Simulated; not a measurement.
## Field-gradient calculation of LiFePO4 (part 1 of 3)

LiFePO4 (Pnma, 28 atoms in the cell), computed with DFT, PBE+U, plane-wave PAW, default files, scalar-relativistic, Ueff = 4 eV on Fe d, spin-polarised.

It belongs to a series of runs on one base structure; here: Hubbard U on the d shell, antiparallel start moments at the relaxed positions. Figures and captions count atoms from 1; the log counts them from 0 in places.

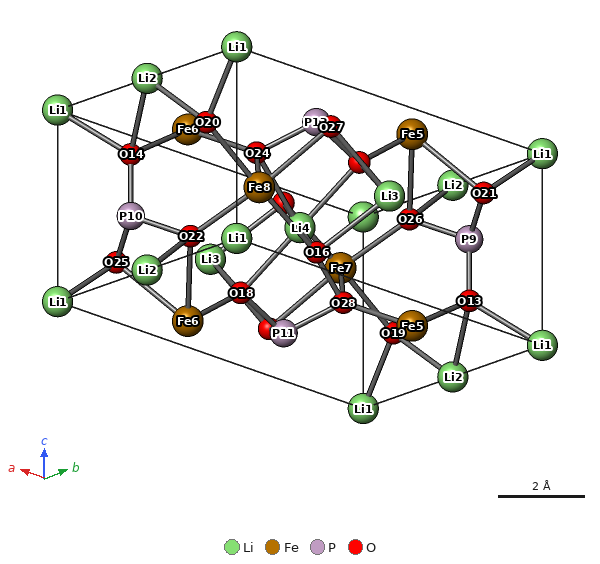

Figure 1. The input geometry (ball-and-stick view of the cell of the calculation, seen at an oblique angle; atoms are numbered from 1 in the order of the input). Near neighbours in the crystal (not all of them lie inside the picture): Li has 6 O at 2.07 to 2.18 Å; Fe has 6 O at 2.03 to 2.24 Å; P has 4 O at 1.54 to 1.57 Å; O has 1 Fe at 2.10 to 2.20 Å, 2 Li at 2.07 to 2.16 Å and 1 P at 1.54 to 1.55 Å; O has 2 Fe at 2.03 to 2.24 Å, 1 Li at 2.18 Å and 1 P at 1.57 Å.

Input:
```yaml
crystal:
  lattice:
    - [10.086, 0.0, 0.0]
    - [0.0, 5.939, 0.0]
    - [0.0, 0.0, 4.787]
  atoms:
    - { symbol: Li, position: [0.0, 0.0, 0.0] }
    - { symbol: Li, position: [0.0, 0.5, 0.0] }
    - { symbol: Li, position: [0.5, 0.0, 0.5] }
    - { symbol: Li, position: [0.5, 0.5, 0.5] }
    - { symbol: Fe, position: [0.2794215597, 0.75, 0.0281299321], spin: 4.0 }
    - { symbol: Fe, position: [0.7205784403, 0.25, 0.9718700679], spin: -4.0 }
    - { symbol: Fe, position: [0.2205784403, 0.25, 0.5281299321], spin: 4.0 }
    - { symbol: Fe, position: [0.7794215597, 0.75, 0.4718700679], spin: -4.0 }
    - { symbol: P, position: [0.093073216, 0.75, 0.583579392] }
    - { symbol: P, position: [0.906926784, 0.25, 0.416420608] }
    - { symbol: P, position: [0.406926784, 0.25, 0.083579392] }
    - { symbol: P, position: [0.593073216, 0.75, 0.916420608] }
    - { symbol: O, position: [0.0922171706, 0.75, 0.262911928] }
    - { symbol: O, position: [0.9077828294, 0.25, 0.737088072] }
    - { symbol: O, position: [0.4077828294, 0.25, 0.762911928] }
    - { symbol: O, position: [0.5922171706, 0.75, 0.237088072] }
    - { symbol: O, position: [0.4523371122, 0.75, 0.7843493509] }
    - { symbol: O, position: [0.5476628878, 0.25, 0.2156506491] }
    - { symbol: O, position: [0.0476628878, 0.25, 0.2843493509] }
    - { symbol: O, position: [0.9523371122, 0.75, 0.7156506491] }
    - { symbol: O, position: [0.166918955, 0.9571120532, 0.7161339117] }
    - { symbol: O, position: [0.833081045, 0.4571120532, 0.2838660883] }
    - { symbol: O, position: [0.333081045, 0.0428879468, 0.2161339117] }
    - { symbol: O, position: [0.666918955, 0.5428879468, 0.7838660883] }
    - { symbol: O, position: [0.833081045, 0.0428879468, 0.2838660883] }
    - { symbol: O, position: [0.166918955, 0.5428879468, 0.7161339117] }
    - { symbol: O, position: [0.666918955, 0.9571120532, 0.7838660883] }
    - { symbol: O, position: [0.333081045, 0.4571120532, 0.2161339117] }
magnetization:
  spin_polarized: true
kpoints:
  mp_grid: { grid: [3, 4, 5] }
scf:
  occupations: { method: fermi_dirac, width: 0.02 }
hamiltonian:
  xc: pbe
  pseudopotentials: { kind: paw }
  hubbard: [{ species: Fe, l: d, u_eff: 4.0 }]
output:
  forces: true
  stress: true
  populations: true
  efg:
    quadrupole_moments_barn: { Li: -0.0401, Fe: 0.16, O: -0.02558 }
    contact_densities: true
  write_density: true
  write_potential: true
  elf: true
  volumetric_format: npy
```

Machine: 4 threads of Arm Neoverse V2, 128 GiB of memory available, shared host.

Launch command:
```bash
dft run input.yaml --threads 4 --pin off --max-ram 10240MiB --backend cpu --events-out ev --progress --plain --runs-dir out
```

What the program printed:
```
Li: projections on atomic orbitals take those of the free atom 1s2 2s1, of charge +0.00 (hamiltonian.pseudopotentials.projection_atoms); the dataset's partial waves leave at most 8.9e-11 of an orbital's norm unspanned inside its sphere
Fe: projections on atomic orbitals take those of the free atom [Ne] 3s2 3p6 3d6 4s2, of charge +0.00 (hamiltonian.pseudopotentials.projection_atoms); the dataset's partial waves leave at most 1.1e-6 of an orbital's norm unspanned inside its sphere
P: projections on atomic orbitals take those of the free atom [Ne] 3s2 3p3, of charge +0.00 (hamiltonian.pseudopotentials.projection_atoms); the dataset's partial waves leave at most 1.0e-7 of an orbital's norm unspanned inside its sphere
O: projections on atomic orbitals take those of the free atom [He] 2s2 2p4, of charge +0.00 (hamiltonian.pseudopotentials.projection_atoms); the dataset's partial waves leave at most 1.9e-8 of an orbital's norm unspanned inside its sphere
Engine: dft, aarch64-unknown-linux-gnu
Pseudopotentials: kind: paw
Pseudopotential: Li, paw, valence charge 3, recommended cutoff 420 eV (normal), Li.paw
Pseudopotential: Fe, paw, valence charge 16, recommended cutoff 420 eV (normal), Fe.paw
Pseudopotential: P, paw, valence charge 5, recommended cutoff 420 eV (normal), P.paw
Pseudopotential: O, paw, valence charge 6, recommended cutoff 420 eV (normal), O.paw
Functional definition: PBE
  parameter kappa = 0.804
  parameter beta = 0.06672455060314922
  exchange = pbe_x(kappa = kappa, mu = beta*pi^2/3)
  correlation = pbe_c(beta = beta)
Crystal: 28 atoms, lattice volume = 286.745 Å³
Basis set: ecut = 420 eV, 5577 PW (Γ), exchange–correlation on 144×80×64 points (8 copies of the dense FFT grid, shifted against one another)
Bands: 132, of which v1, the nominal top of the filled ones, is band 96 counted from 1 (95 counted from 0)
Symmetry: 4 space group operations
Space group: Pmn21 (ITA 31), of the structure as read, at distance tolerance 6.6e-5 Å
Magnetic group: BNS 62.445 (UNI 543), of the structure as read, at distance tolerance 6.6e-5 Å
k-points: 18 of 60 (time reversal used)
Non-local potential: Li, projectors of the file, l = 0: 3, l = 1: 2, l = 2: 1
Non-local potential: Fe, projectors of the file, l = 0: 3, l = 1: 2, l = 2: 3, l = 3: 1
Non-local potential: P, projectors of the file, l = 0: 2, l = 1: 2, l = 2: 2
Non-local potential: O, projectors of the file, l = 0: 2, l = 1: 2, l = 2: 1
PAW form: soft (Blöchl's): semilocal exchange-correlation on the pseudo side does not see the compensation charge
PAW one-centre angular grid: Li, 110 points (default); XC on 64 Gauss nodes
PAW one-centre angular grid: Fe, 590 points (default); XC on 64 Gauss nodes
PAW one-centre angular grid: P, 110 points (default); XC on 64 Gauss nodes
PAW one-centre angular grid: O, 110 points (default); XC on 64 Gauss nodes
Initial density: superposition of atomic densities (chi_scale 0.1, normalization cell, long waves kept (reshape's long-wave potential 0.15 eV rms))
Starting moments: Σ|m| = 16 μB on 4 of 28 sites
Starting magnetic order: antiferromagnet; an inversion exchanges its spin sublattices: spin-degenerate at every k-point
Initial wavefunctions: pseudopotential atomic-orbital guess
Functional: x = pbe(κ = 0.804, μ = 0.2195149727645171), c = pbe(β = 0.06672455060314922)
SCF iter   1: F=—  HF=-30876.802811 eV  |F-HF|=—  |Δ(HF+E_count)|=         —  Δρ=2.05e-1 (↑2.05e-1 ↓2.05e-1)  dr2=3.74e2  dr2_m=3.02e1  M=-0.000 μB ∫|m|=8.783 μB  β_m=0.30  ethr=3.10e-3  ⟨swp⟩=6.6  Hψ=20601  notcnv=0  defer=319
preconditioner: auto → Kerker (q_TF=auto, 2.552 Å⁻¹)  [metal: Δε(μ)=0.004 eV  Ē_g=15.079 eV  σ=0.020 eV  W_gap=0.04  n_scr=78 (ndim 8)  ℏωp=27.0 eV  f_vac=0.000  D(μ)=35.21/eV (n_scr^D=528)]
spin=Collinear: Kerker preconditioning applied to the charge; magnetization (m = ρ↑ − ρ↓) channel mixes plain (no charge-response kernel on spin).
SCF iter   2: F=—  HF=-30853.854900 eV  |F-HF|=—  |Δ(HF+E_count)|=    2.29e1  Δρ=6.73e-2 (↑6.73e-2 ↓6.73e-2)  dr2=2.57e1  dr2_m=3.44e0  M=-0.000 μB ∫|m|=15.920 μB  β_m=1.00  ethr=3.10e-3  ⟨swp⟩=4.1  Hψ=10516  notcnv=0  defer=976
preconditioner: auto → Resta (q_TF=auto, 2.552 Å⁻¹)  ε∞=4.1  [insulator: Δε(μ)=0.100 eV  Ē_g=15.294 eV  σ=0.020 eV  W_gap=0.82  n_scr=78 (ndim 8)  ℏωp=27.0 eV  f_vac=0.000  D(μ)=6.07/eV (n_scr^D=38)  ε∞_Penn≈4.1]
spin=Collinear: Resta preconditioning applied to the charge; magnetization (m = ρ↑ − ρ↓) channel mixes plain (no charge-response kernel on spin).
SCF iter   3: F=—  HF=-30850.338810 eV  |F-HF|=—  |Δ(HF+E_count)|=    3.52e0  Δρ=3.35e-2 (↑3.35e-2 ↓3.35e-2)  dr2=8.09e0  dr2_m=4.12e-2  M=0.000 μB ∫|m|=15.932 μB  β_m=1.00  ethr=3.10e-3  ⟨swp⟩=3.0  Hψ=9862  notcnv=0  defer=976
SCF iter   4: F=—  HF=-30851.328024 eV  |F-HF|=—  |Δ(HF+E_count)|=   9.89e-1  Δρ=1.46e-2 (↑1.46e-2 ↓1.46e-2)  dr2=1.22e0  dr2_m=1.47e-2  M=0.000 μB ∫|m|=15.898 μB  β_m=0.30  ethr=3.10e-3  ⟨swp⟩=3.0  Hψ=9382  notcnv=0  defer=994
Mixer restart at iter 4: flushing history
spin-set hold released at iteration 4 (site moments contracting): the magnetisation degrees of freedom join the quasi-Newton model from the next iteration; the mixer history was flushed
SCF iter   5: F=—  HF=-30852.467106 eV  |F-HF|=—  |Δ(HF+E_count)|=    1.14e0  Δρ=9.32e-3 (↑9.32e-3 ↓9.32e-3)  dr2=4.76e-1  dr2_m=8.92e-3  M=0.000 μB ∫|m|=15.923 μB  β_m=0.60  ethr=6.38e-4  ⟨swp⟩=2.3  Hψ=6032  notcnv=0  defer=1002
SCF iter   6: F=—  HF=-30853.904005 eV  |F-HF|=—  |Δ(HF+E_count)|=    1.44e0  Δρ=4.15e-3 (↑4.15e-3 ↓4.14e-3)  dr2=1.09e-1  dr2_m=4.08e-3  M=0.000 μB ∫|m|=15.927 μB  β_m=0.58  ethr=2.48e-4  ⟨swp⟩=4.0  Hψ=7868  notcnv=0  defer=1002
SCF iter   7: F=—  HF=-30853.918428 eV  |F-HF|=—  |Δ(HF+E_count)|=   1.44e-2  Δρ=9.42e-4 (↑9.42e-4 ↓9.42e-4)  dr2=9.52e-3  dr2_m=1.85e-4  M=0.000 μB ∫|m|=15.931 μB  β_m=0.70  ethr=5.70e-5  ⟨swp⟩=3.4  Hψ=9538  notcnv=0  defer=1032
SCF iter   8: F=—  HF=-30853.925396 eV  |F-HF|=—  |Δ(HF+E_count)|=   6.97e-3  Δρ=4.21e-4 (↑4.21e-4 ↓4.20e-4)  dr2=2.54e-3  dr2_m=3.27e-5  M=0.000 μB ∫|m|=15.928 μB  β_m=0.75  ethr=4.96e-6  ⟨swp⟩=2.7  Hψ=6146  notcnv=0  defer=1032
SCF iter   9: F=—  HF=-30853.927071 eV  |F-HF|=—  |Δ(HF+E_count)|=   1.67e-3  Δρ=1.74e-4 (↑1.74e-4 ↓1.74e-4)  dr2=3.43e-4  dr2_m=5.91e-6  M=0.000 μB ∫|m|=15.926 μB  β_m=0.88  ethr=1.32e-6  ⟨swp⟩=2.0  Hψ=6277  notcnv=0  defer=1032
SCF iter  10: F=—  HF=-30853.927496 eV  |F-HF|=—  |Δ(HF+E_count)|=   4.26e-4  Δρ=1.03e-4 (↑1.03e-4 ↓1.03e-4)  dr2=7.59e-5  dr2_m=4.19e-6  M=0.000 μB ∫|m|=15.926 μB  β_m=0.83  ethr=1.79e-7  ⟨swp⟩=2.4  Hψ=6525  notcnv=0  defer=1032
SCF iter  11: F=—  HF=-30853.927518 eV  |F-HF|=—  |Δ(HF+E_count)|=   2.22e-5  Δρ=5.15e-5 (↑5.15e-5 ↓5.14e-5)  dr2=1.11e-5  dr2_m=2.16e-6  M=0.000 μB ∫|m|=15.926 μB  β_m=0.92  ethr=3.95e-8  ⟨swp⟩=2.7  Hψ=6653  notcnv=0  defer=1032
SCF iter  12: F=—  HF=-30853.927551 eV  |F-HF|=—  |Δ(HF+E_count)|=   3.23e-5  Δρ=3.83e-5 (↑3.83e-5 ↓3.83e-5)  dr2=4.53e-6  dr2_m=1.39e-6  M=0.000 μB ∫|m|=15.926 μB  β_m=0.96  ethr=5.78e-9  ⟨swp⟩=2.9  Hψ=7746  notcnv=0  defer=1032
SCF iter  13: F=—  HF=-30853.927577 eV  |F-HF|=—  |Δ(HF+E_count)|=   2.66e-5  Δρ=2.81e-5 (↑2.80e-5 ↓2.81e-5)  dr2=1.03e-6  dr2_m=9.83e-7  M=0.000 μB ∫|m|=15.926 μB  β_m=0.98  ethr=2.36e-9  ⟨swp⟩=2.9  Hψ=7557  notcnv=0  defer=1032
SCF iter  14: F=—  HF=-30853.927603 eV  |F-HF|=—  |Δ(HF+E_count)|=   2.60e-5  Δρ=2.50e-5 (↑2.50e-5 ↓2.50e-5)  dr2=9.32e-7  dr2_m=7.95e-7  M=0.000 μB ∫|m|=15.926 μB  β_m=0.99  ethr=5.37e-10  ⟨swp⟩=3.2  Hψ=8396  notcnv=0  defer=1032
SCF iter  15: F=—  HF=-30853.927627 eV  |F-HF|=—  |Δ(HF+E_count)|=   2.41e-5  Δρ=2.41e-5 (↑2.41e-5 ↓2.41e-5)  dr2=1.35e-6  dr2_m=6.65e-7  M=0.000 μB ∫|m|=15.926 μB  β_m=0.99  ethr=4.85e-10  ⟨swp⟩=3.3  Hψ=8644  notcnv=0  defer=1032
SCF iter  16: F=—  HF=-30853.927643 eV  |F-HF|=—  |Δ(HF+E_count)|=   1.53e-5  Δρ=2.16e-5 (↑2.15e-5 ↓2.16e-5)  dr2=9.74e-7  dr2_m=5.56e-7  M=0.000 μB ∫|m|=15.926 μB  β_m=0.24  ethr=4.85e-10  ⟨swp⟩=3.1  Hψ=8380  notcnv=0  defer=1032
SCF iter  17: F=—  HF=-30853.927650 eV  |F-HF|=—  |Δ(HF+E_count)|=   7.66e-6  Δρ=1.70e-5 (↑1.70e-5 ↓1.70e-5)  dr2=4.98e-7  dr2_m=3.67e-7  M=0.000 μB ∫|m|=15.926 μB  β_m=0.48  ethr=4.85e-10  ⟨swp⟩=2.9  Hψ=7707  notcnv=0  defer=1032
SCF iter  18: F=—  HF=-30853.927668 eV  |F-HF|=—  |Δ(HF+E_count)|=   1.75e-5  Δρ=9.94e-6 (↑9.94e-6 ↓9.69e-6)  dr2=2.91e-7  dr2_m=1.03e-7  M=0.000 μB ∫|m|=15.926 μB  β_m=0.82  ethr=2.59e-10  ⟨swp⟩=3.9  Hψ=10720  notcnv=0  defer=1032
SCF iter  19: F=—  HF=-30853.927677 eV  |F-HF|=—  |Δ(HF+E_count)|=   9.30e-6  Δρ=4.46e-6 (↑4.46e-6 ↓4.18e-6)  dr2=1.57e-7  dr2_m=3.18e-9  M=0.000 μB ∫|m|=15.926 μB  β_m=0.75  ethr=1.52e-10  ⟨swp⟩=4.1  Hψ=11653  notcnv=0  defer=1032
SCF iter  20: F=-30853.927677 eV  HF=-30853.927677 eV  |F-HF|=1.58e-9  |Δ(HF+E_count)|=   5.61e-8  Δρ=1.72e-6 (↑1.72e-6 ↓1.62e-6)  dr2=2.86e-8  dr2_m=4.54e-10  M=0.000 μB ∫|m|=15.926 μB  ethr=5.21e-11  ⟨swp⟩=21.6  Hψ=43503  notcnv=0
SCF 1 converged in 20 iterations: F = -30853.927677 eV  dr2 = 2.86e-8
  greatest PAW one-centre occupation: 1.005 electrons in one spin orbital (limit 2), on the Fe atom at site 7 (counted from 0), in its partial waves of l = 1
Symmetry: 2 space group operations
k-points: 21 of 60 (time reversal used)
Initial density: read from a saved state, or passed on in memory by an earlier SCF of this step, an earlier step, the calling program or the single point that the run made first
Starting moments: Σ|m| = 16 μB on 4 of 28 sites; this step starts from the density that it was given
Initial wavefunctions: those read from a saved state, or passed on in memory by an earlier step or the calling program
iter 1 solved again at ethr=1.49e-11 eV; its pass at ethr=5.21e-7 eV (dr2=2.86e-8 eV) is discarded
```

Run time: the run behind this (28 atoms in its input) took 4.4 min (wall time) on 4 threads of Arm Neoverse V2. The machine was shared with other jobs. The program was a development build.
